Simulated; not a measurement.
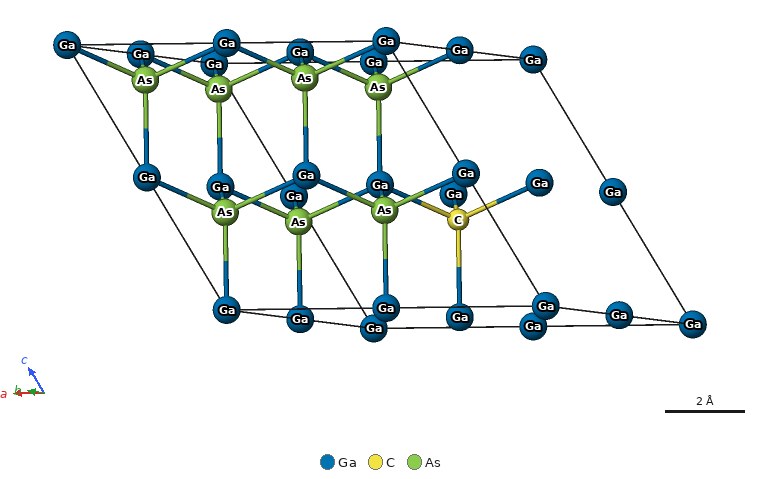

Figure 1. The starting structure (ball-and-stick view of the cell of the calculation, seen at an oblique angle). Near neighbours in the crystal (not all of them lie inside the picture): Ga has 3 As at 2.49 Å and 1 C at 2.49 Å; Ga has 4 As at 2.49 Å; C has 4 Ga at 2.49 Å; As has 4 Ga at 2.49 Å.

Geometry relaxation of Ga8As7C (part 1 of 3)

- system: Ga8As7C (defect cell, 16 atoms in the cell)
- method: DFT PBE, scalar-relativistic, plane waves, PAW, spin-polarised

The structure derives from an entry of the Crystallography Open Database.

### Input file
```yaml
crystal:
  lattice:
    - [0.0, 5.7453846566, -5.7453846566]
    - [5.7453846566, 5.7453846566, 0.0]
    - [5.7453846566, 0.0, -5.7453846566]
  atoms:
    - { symbol: Ga, position: [0.5, 0.5, 0.0], spin: 0.2 }
    - { symbol: Ga, position: [0.5, 0.0, 0.0] }
    - { symbol: Ga, position: [1.0, 0.5, 0.0] }
    - { symbol: Ga, position: [1.0, 0.0, 0.0] }
    - { symbol: Ga, position: [0.5, 0.5, 0.5], spin: 0.2 }
    - { symbol: Ga, position: [0.5, 0.0, 0.5], spin: 0.2 }
    - { symbol: Ga, position: [1.0, 0.5, 0.5], spin: 0.2 }
    - { symbol: Ga, position: [1.0, 0.0, 0.5] }
    - { symbol: C, position: [0.375, 0.375, 0.375], spin: 0.2 }
    - { symbol: As, position: [0.375, 0.875, 0.375] }
    - { symbol: As, position: [0.875, 0.375, 0.375] }
    - { symbol: As, position: [0.875, 0.875, 0.375] }
    - { symbol: As, position: [0.375, 0.375, 0.875] }
    - { symbol: As, position: [0.375, 0.875, 0.875] }
    - { symbol: As, position: [0.875, 0.375, 0.875] }
    - { symbol: As, position: [0.875, 0.875, 0.875] }
  host:
    lattice:
      - [0.0, 2.8726923283, 2.8726923283]
      - [2.8726923283, 0.0, 2.8726923283]
      - [2.8726923283, 2.8726923283, 0.0]
    atoms:
      - { symbol: Ga, position: [0.0, 0.0, 0.0] }
      - { symbol: As, position: [0.25, 0.25, 0.25] }
basis:
  ecutwfc: 420
  xc_grid: 2
kpoints:
  mp_grid: { grid: [3, 3, 3], shift: [0.0, 0.0, 0.0] }
hamiltonian:
  xc: pbe
scf:
  occupations: { method: gaussian, width: 0.02 }
output:
  forces: true
  stress: false
  eigenvalues: true
  populations: true
  charged_corrections: { defect_position: [0.375, 0.375, 0.375] }
  write_density: true
  write_potential: true
  elf: true
  volumetric_format: npy
magnetization:
  spin_polarized: true
relax:
  adjacent_minimum: "off"
  f_tol: 0.025
  max_steps: 45
```

Machine: 2 threads of Arm Neoverse V2, 128 GiB of memory available, shared host.

Command:
```bash
dft run input.yaml --threads 2 --pin off --max-ram 5120MiB --backend cpu --events-out ev --progress --plain --runs-dir out
```

### What the program printed
```
Engine: dft, aarch64-unknown-linux-gnu
Pseudopotentials: kind: paw
Pseudopotential: Ga, paw, valence charge 13, recommended cutoff 420 eV (normal), Ga.paw
Pseudopotential: C, paw, valence charge 4, recommended cutoff 420 eV (normal), C.paw
Pseudopotential: As, paw, valence charge 15, recommended cutoff 420 eV (normal), As.paw
Functional definition: PBE
  parameter kappa = 0.804
  parameter beta = 0.06672455060314922
  exchange = pbe_x(kappa = kappa, mu = beta*pi^2/3)
  correlation = pbe_c(beta = beta)
Crystal: 16 atoms, lattice volume = 379.304 Å³
Basis set: ecut = 420 eV, 7391 PW (Γ), exchange–correlation on 120×120×120 points (8 copies of the dense FFT grid, shifted against one another)
Bands: 129, of which v1, the nominal top of the filled ones, is band 107 counted from 1 (106 counted from 0)
Symmetry: 24 space group operations
Space group: F-43m (ITA 216), of the structure as read, at distance tolerance 7.2e-5 Å
Magnetic group: BNS 216.74 (UNI 1576), of the structure as read, at distance tolerance 7.2e-5 Å
k-points: 4 of 27 (time reversal used)
Non-local potential: Ga, projectors of the file, l = 0: 2, l = 1: 2, l = 2: 3, l = 3: 1
Non-local potential: C, projectors of the file, l = 0: 2, l = 1: 2, l = 2: 1
Non-local potential: As, projectors of the file, l = 0: 2, l = 1: 2, l = 2: 3, l = 3: 1
PAW form: soft (Blöchl's): semilocal exchange-correlation on the pseudo side does not see the compensation charge
PAW one-centre angular grid: Ga, 590 points (default); XC on 64 Gauss nodes
PAW one-centre angular grid: C, 110 points (default); XC on 64 Gauss nodes
PAW one-centre angular grid: As, 590 points (default); XC on 64 Gauss nodes
Initial density: superposition of atomic densities (chi_scale 0.1, normalization cell, long waves kept (reshape's long-wave potential 0.11 eV rms))
Starting moments: Σ|m| = 1 μB on 5 of 16 sites
Initial wavefunctions: pseudopotential atomic-orbital guess
Functional: x = pbe(κ = 0.804, μ = 0.2195149727645171), c = pbe(β = 0.06672455060314922)
iter 1 solved again at ethr=2.44e-3 eV; its pass at ethr=3.10e-3 eV (dr2=5.19e0 eV) is discarded
SCF iter   1: F=—  HF=-64509.510226 eV  |F-HF|=—  |Δ(HF+E_count)|=         —  Δρ=2.05e-2 (↑1.93e-2 ↓2.05e-2)  dr2=5.23e0  dr2_m=3.15e-1  M=0.480 μB ∫|m|=0.484 μB  β_m=0.30  ethr=2.44e-3  ⟨swp⟩=1.2  Hψ=4511  notcnv=0
preconditioner: auto → Resta (q_TF=auto, 2.478 Å⁻¹)  ε∞=3.7  [insulator: Δε(μ)=0.129 eV  Ē_g=13.750 eV  σ=0.020 eV  W_gap=0.75  n_scr=112 (ndim 8)  ℏωp=22.8 eV  f_vac=0.007  D(μ)=18.10/eV (n_scr^D=168)  ε∞_Penn≈3.7]
spin=Collinear: Resta preconditioning applied to the charge; magnetization (m = ρ↑ − ρ↓) channel mixes plain (no charge-response kernel on spin).
SCF iter   2: F=—  HF=-64508.827826 eV  |F-HF|=—  |Δ(HF+E_count)|=   6.82e-1  Δρ=1.53e-2 (↑1.37e-2 ↓1.53e-2)  dr2=2.44e0  dr2_m=1.58e-1  M=0.511 μB ∫|m|=0.517 μB  β_m=0.30  ethr=2.44e-3  ⟨swp⟩=2.0  Hψ=1216  notcnv=0
SCF iter   3: F=—  HF=-64508.426362 eV  |F-HF|=—  |Δ(HF+E_count)|=   4.01e-1  Δρ=6.89e-3 (↑5.74e-3 ↓6.89e-3)  dr2=2.39e-1  dr2_m=7.82e-2  M=0.480 μB ∫|m|=0.488 μB  β_m=0.30  ethr=1.14e-3  ⟨swp⟩=2.6  Hψ=1432  notcnv=0  defer=54
SCF iter   4: F=—  HF=-64508.431245 eV  |F-HF|=—  |Δ(HF+E_count)|=   4.88e-3  Δρ=3.93e-3 (↑3.85e-3 ↓3.93e-3)  dr2=7.30e-2  dr2_m=3.89e-2  M=0.493 μB ∫|m|=0.504 μB  β_m=0.30  ethr=1.12e-4  ⟨swp⟩=3.0  Hψ=1784  notcnv=0  defer=134
SCF iter   5: F=—  HF=-64508.447136 eV  |F-HF|=—  |Δ(HF+E_count)|=   1.59e-2  Δρ=2.68e-3 (↑2.68e-3 ↓2.29e-3)  dr2=6.59e-3  dr2_m=1.98e-2  M=0.541 μB ∫|m|=0.553 μB  β_m=0.30  ethr=3.43e-5  ⟨swp⟩=2.8  Hψ=1645  notcnv=0  defer=134
SCF iter   6: F=—  HF=-64508.451878 eV  |F-HF|=—  |Δ(HF+E_count)|=   4.74e-3  Δρ=1.83e-3 (↑1.83e-3 ↓1.82e-3)  dr2=1.98e-3  dr2_m=1.10e-2  M=0.615 μB ∫|m|=0.627 μB  β_m=0.30  ethr=3.09e-6  ⟨swp⟩=2.0  Hψ=1849  notcnv=0  defer=134
SCF iter   7: F=—  HF=-64508.455974 eV  |F-HF|=—  |Δ(HF+E_count)|=   4.10e-3  Δρ=1.50e-3 (↑1.46e-3 ↓1.50e-3)  dr2=3.51e-4  dr2_m=7.52e-3  M=0.707 μB ∫|m|=0.719 μB  β_m=0.30  ethr=9.31e-7  ⟨swp⟩=2.0  Hψ=1788  notcnv=0  defer=134
SCF iter   8: F=—  HF=-64508.458258 eV  |F-HF|=—  |Δ(HF+E_count)|=   2.28e-3  Δρ=1.27e-3 (↑1.27e-3 ↓1.26e-3)  dr2=7.32e-5  dr2_m=5.57e-3  M=0.768 μB ∫|m|=0.782 μB  β_m=0.30  ethr=1.65e-7  ⟨swp⟩=2.0  Hψ=1746  notcnv=0  defer=134
SCF iter   9: F=—  HF=-64508.460146 eV  |F-HF|=—  |Δ(HF+E_count)|=   1.89e-3  Δρ=1.01e-3 (↑1.01e-3 ↓9.92e-4)  dr2=1.35e-5  dr2_m=3.48e-3  M=0.777 μB ∫|m|=0.797 μB  β_m=0.30  ethr=3.44e-8  ⟨swp⟩=2.1  Hψ=1747  notcnv=0  defer=134
SCF iter  10: F=—  HF=-64508.461410 eV  |F-HF|=—  |Δ(HF+E_count)|=   1.26e-3  Δρ=7.81e-4 (↑7.81e-4 ↓7.81e-4)  dr2=1.55e-5  dr2_m=2.12e-3  M=0.778 μB ∫|m|=0.803 μB  β_m=0.30  ethr=6.32e-9  ⟨swp⟩=3.0  Hψ=1892  notcnv=0  defer=134
Mixer restart at iter 10: flushing history
spin-set hold released at iteration 10 (site moments contracting): the magnetisation degrees of freedom join the quasi-Newton model from the next iteration; the mixer history was flushed
SCF iter  11: F=—  HF=-64508.462222 eV  |F-HF|=—  |Δ(HF+E_count)|=   8.12e-4  Δρ=6.17e-4 (↑6.17e-4 ↓6.15e-4)  dr2=1.85e-5  dr2_m=1.32e-3  M=0.778 μB ∫|m|=0.808 μB  β_m=0.65  ethr=6.32e-9  ⟨swp⟩=3.0  Hψ=1336  notcnv=0  defer=134
SCF iter  12: F=—  HF=-64508.463740 eV  |F-HF|=—  |Δ(HF+E_count)|=   1.52e-3  Δρ=1.37e-4 (↑1.37e-4 ↓1.06e-4)  dr2=7.29e-6  dr2_m=5.08e-5  M=0.778 μB ∫|m|=0.831 μB  β_m=0.82  ethr=6.32e-9  ⟨swp⟩=11.0  Hψ=8311  notcnv=0
SCF iter  13: F=—  HF=-64508.463818 eV  |F-HF|=—  |Δ(HF+E_count)|=   7.79e-5  Δρ=5.20e-5 (↑1.48e-5 ↓5.20e-5)  dr2=3.18e-5  dr2_m=1.51e-6  M=0.778 μB ∫|m|=0.836 μB  β_m=0.68  ethr=3.42e-9  ⟨swp⟩=11.9  Hψ=9020  notcnv=0
SCF iter  14: F=—  HF=-64508.463814 eV  |F-HF|=—  |Δ(HF+E_count)|=   4.36e-6  Δρ=1.81e-5 (↑1.81e-5 ↓6.29e-6)  dr2=3.33e-6  dr2_m=2.86e-7  M=0.778 μB ∫|m|=0.837 μB  β_m=0.61  ethr=3.42e-9  ⟨swp⟩=8.0  Hψ=7134  notcnv=0
SCF iter  15: F=-64508.463814 eV  HF=-64508.463814 eV  |F-HF|=6.51e-8  |Δ(HF+E_count)|=   7.70e-8  Δρ=3.46e-6 (↑3.46e-6 ↓3.46e-6)  dr2=4.72e-8  dr2_m=2.85e-8  M=0.778 μB ∫|m|=0.837 μB  ethr=1.56e-9  ⟨swp⟩=8.1  Hψ=5958  notcnv=0
SCF 1 converged in 15 iterations: F = -64508.463814 eV  dr2 = 4.72e-8
  greatest PAW one-centre occupation: 0.999 electrons in one spin orbital (limit 2), on the As atom at site 9 (counted from 0), in its partial waves of l = 2
relax step   1: F+E_penalty+E_count = -64508.46381357 eV  Δ(F+E_penalty+E_count) = +0.000e0 eV  max|allowed force component| = 1.067e0 eV/Å  Δτ_max = 0.0000 Å  (15 SCF iters, dr2 threshold 1.56e-5 eV, accepted)
Initial density: handed on by an earlier stage of this run
Starting moments: Σ|m| = 1 μB on 5 of 16 sites; this step starts from the density that it was given
Initial wavefunctions: those handed on with the density
iter 1 solved again at ethr=2.33e-4 eV; its pass at ethr=3.10e-3 eV (dr2=4.97e-1 eV) is discarded
SCF iter   1: F=—  HF=-64509.651860 eV  |F-HF|=—  |Δ(HF+E_count)|=         —  Δρ=1.22e-2 (↑3.51e-3 ↓1.22e-2)  dr2=4.97e-1  dr2_m=1.28e-1  M=0.410 μB ∫|m|=0.526 μB  β_m=0.30  ethr=2.33e-4  ⟨swp⟩=1.1  Hψ=3309  notcnv=0  defer=129
preconditioner: auto → Resta (q_TF=auto, 2.478 Å⁻¹)  ε∞=3.6  [insulator: Δε(μ)=0.096 eV  Ē_g=14.145 eV  σ=0.020 eV  W_gap=0.69  n_scr=112 (ndim 8)  ℏωp=22.8 eV  f_vac=0.088  D(μ)=15.06/eV (n_scr^D=136)  ε∞_Penn≈3.6]
spin=Collinear: Resta preconditioning applied to the charge; magnetization (m = ρ↑ − ρ↓) channel mixes plain (no charge-response kernel on spin).
SCF iter   2: F=—  HF=-64509.643524 eV  |F-HF|=—  |Δ(HF+E_count)|=   8.34e-3  Δρ=7.71e-3 (↑2.72e-3 ↓7.71e-3)  dr2=8.20e-2  dr2_m=6.51e-2  M=0.411 μB ∫|m|=0.500 μB  β_m=0.41  ethr=2.33e-4  ⟨swp⟩=2.4  Hψ=1139  notcnv=0  defer=129
SCF iter   3: F=—  HF=-64509.680367 eV  |F-HF|=—  |Δ(HF+E_count)|=   3.68e-2  Δρ=3.99e-3 (↑1.57e-3 ↓3.99e-3)  dr2=2.59e-2  dr2_m=1.91e-2  M=0.407 μB ∫|m|=0.474 μB  β_m=0.60  ethr=3.85e-5  ⟨swp⟩=2.1  Hψ=1122  notcnv=0  defer=132
SCF iter   4: F=—  HF=-64509.698862 eV  |F-HF|=—  |Δ(HF+E_count)|=   1.85e-2  Δρ=5.35e-4 (↑5.35e-4 ↓5.02e-4)  dr2=1.05e-3  dr2_m=7.37e-4  M=0.406 μB ∫|m|=0.439 μB  β_m=0.78  ethr=1.22e-5  ⟨swp⟩=2.4  Hψ=1359  notcnv=0  defer=136
SCF iter   5: F=—  HF=-64509.700360 eV  |F-HF|=—  |Δ(HF+E_count)|=   1.50e-3  Δρ=2.50e-4 (↑2.13e-4 ↓2.50e-4)  dr2=2.42e-4  dr2_m=1.07e-4  M=0.404 μB ∫|m|=0.423 μB  β_m=0.71  ethr=4.95e-7  ⟨swp⟩=2.0  Hψ=1784  notcnv=0  defer=136
SCF iter   6: F=—  HF=-64509.700363 eV  |F-HF|=—  |Δ(HF+E_count)|=   2.69e-6  Δρ=1.02e-4 (↑9.52e-5 ↓1.02e-4)  dr2=2.71e-5  dr2_m=2.78e-5  M=0.402 μB ∫|m|=0.417 μB  β_m=0.79  ethr=3.34e-8  ⟨swp⟩=12.5  Hψ=8638  notcnv=0
iter 7 did not close the SCF: its close was put off for a magnetic moment that had not settled (scf_convergence_deferred on its scf_iter line)
SCF iter   7: F=-64509.700428 eV  HF=-64509.700427 eV  |F-HF|=4.92e-7  |Δ(HF+E_count)|=   6.44e-5  Δρ=2.70e-5 (↑2.47e-5 ↓2.70e-5)  dr2=2.86e-6  dr2_m=1.82e-6  M=0.400 μB ∫|m|=0.413 μB  β_m=0.81  ethr=1.27e-8  ⟨swp⟩=10.9  Hψ=8956  notcnv=0
SCF iter   8: F=-64509.700431 eV  HF=-64509.700432 eV  |F-HF|=4.02e-7  |Δ(HF+E_count)|=   4.49e-6  Δρ=9.05e-6 (↑9.05e-6 ↓7.96e-6)  dr2=5.85e-7  dr2_m=1.38e-7  M=0.400 μB ∫|m|=0.411 μB  ethr=1.34e-9  ⟨swp⟩=7.8  Hψ=6912  notcnv=0
SCF 2 converged in 8 iterations: F = -64509.700431 eV  dr2 = 5.85e-7
relax step   2: F+E_penalty+E_count = -64509.70043113 eV  Δ(F+E_penalty+E_count) = -1.237e0 eV  max|allowed force component| = 7.003e-1 eV/Å  Δτ_max = 0.1957 Å  (8 SCF iters, dr2 threshold 7.12e-5 eV, accepted)
SCF iter   1: F=—  HF=-64509.863908 eV  |F-HF|=—  |Δ(HF+E_count)|=         —  Δρ=3.98e-3 (↑2.73e-3 ↓3.98e-3)  dr2=7.41e-2  dr2_m=7.55e-3  M=0.388 μB ∫|m|=0.407 μB  β_m=0.30  ethr=6.39e-4  ⟨swp⟩=3.8  Hψ=1894  notcnv=0  defer=136
preconditioner: auto → Resta (q_TF=auto, 2.478 Å⁻¹)  ε∞=3.6  [insulator: Δε(μ)=0.037 eV  Ē_g=14.110 eV  σ=0.020 eV  W_gap=0.66  n_scr=112 (ndim 8)  ℏωp=22.8 eV  f_vac=0.086  D(μ)=16.84/eV (n_scr^D=136)  ε∞_Penn≈3.6]
spin=Collinear: Resta preconditioning applied to the charge; magnetization (m = ρ↑ − ρ↓) channel mixes plain (no charge-response kernel on spin).
SCF iter   2: F=—  HF=-64509.859605 eV  |F-HF|=—  |Δ(HF+E_count)|=   4.30e-3  Δρ=2.65e-3 (↑1.85e-3 ↓2.65e-3)  dr2=2.64e-2  dr2_m=3.76e-3  M=0.390 μB ∫|m|=0.406 μB  β_m=0.49  ethr=3.48e-5  ⟨swp⟩=2.4  Hψ=1449  notcnv=0  defer=128
SCF iter   3: F=—  HF=-64509.860629 eV  |F-HF|=—  |Δ(HF+E_count)|=   1.02e-3  Δρ=1.01e-3 (↑6.81e-4 ↓1.01e-3)  dr2=6.19e-3  dr2_m=4.86e-4  M=0.390 μB ∫|m|=0.404 μB  β_m=0.53  ethr=1.24e-5  ⟨swp⟩=2.0  Hψ=1090  notcnv=0  defer=128
SCF iter   4: F=—  HF=-64509.860944 eV  |F-HF|=—  |Δ(HF+E_count)|=   3.15e-4  Δρ=1.78e-4 (↑1.48e-4 ↓1.78e-4)  dr2=4.56e-4  dr2_m=1.94e-5  M=0.392 μB ∫|m|=0.403 μB  β_m=0.76  ethr=2.91e-6  ⟨swp⟩=2.0  Hψ=1137  notcnv=0  defer=128
SCF iter   5: F=—  HF=-64509.861102 eV  |F-HF|=—  |Δ(HF+E_count)|=   1.59e-4  Δρ=6.17e-5 (↑5.81e-5 ↓6.17e-5)  dr2=4.19e-5  dr2_m=2.09e-6  M=0.393 μB ∫|m|=0.403 μB  β_m=0.71  ethr=2.14e-7  ⟨swp⟩=2.0  Hψ=1512  notcnv=0  defer=128
iter 6 did not close the SCF: its close was put off for a magnetic moment that had not settled (scf_convergence_deferred on its scf_iter line)
SCF iter   6: F=-64509.861111 eV  HF=-64509.861107 eV  |F-HF|=4.98e-6  |Δ(HF+E_count)|=   4.07e-6  Δρ=3.01e-5 (↑3.01e-5 ↓2.74e-5)  dr2=1.13e-5  dr2_m=5.87e-7  M=0.393 μB ∫|m|=0.402 μB  β_m=0.76  ethr=1.44e-8  ⟨swp⟩=14.4  Hψ=9103  notcnv=0
SCF iter   7: F=-64509.861117 eV  HF=-64509.861116 eV  |F-HF|=6.49e-7  |Δ(HF+E_count)|=   9.91e-6  Δρ=9.33e-6 (↑7.64e-6 ↓9.33e-6)  dr2=1.32e-6  dr2_m=6.00e-8  M=0.393 μB ∫|m|=0.402 μB  ethr=5.29e-9  ⟨swp⟩=8.0  Hψ=6730  notcnv=0
SCF 3 converged in 7 iterations: F = -64509.861117 eV  dr2 = 1.32e-6
  greatest PAW one-centre occupation: 0.999 electrons in one spin orbital (limit 2), on the As atom at site 15 (counted from 0), in its partial waves of l = 2
relax step   3: F+E_penalty+E_count = -64509.86111708 eV  Δ(F+E_penalty+E_count) = -1.607e-1 eV  max|allowed force component| = 5.972e-1 eV/Å  Δτ_max = 0.0897 Å  (7 SCF iters, dr2 threshold 3.07e-5 eV, accepted)
```

The PBE relaxation behind this (16 atoms in its input) took 4.2 min (wall time) on 2 threads of Arm Neoverse V2. The machine was shared, and the program was a development build.
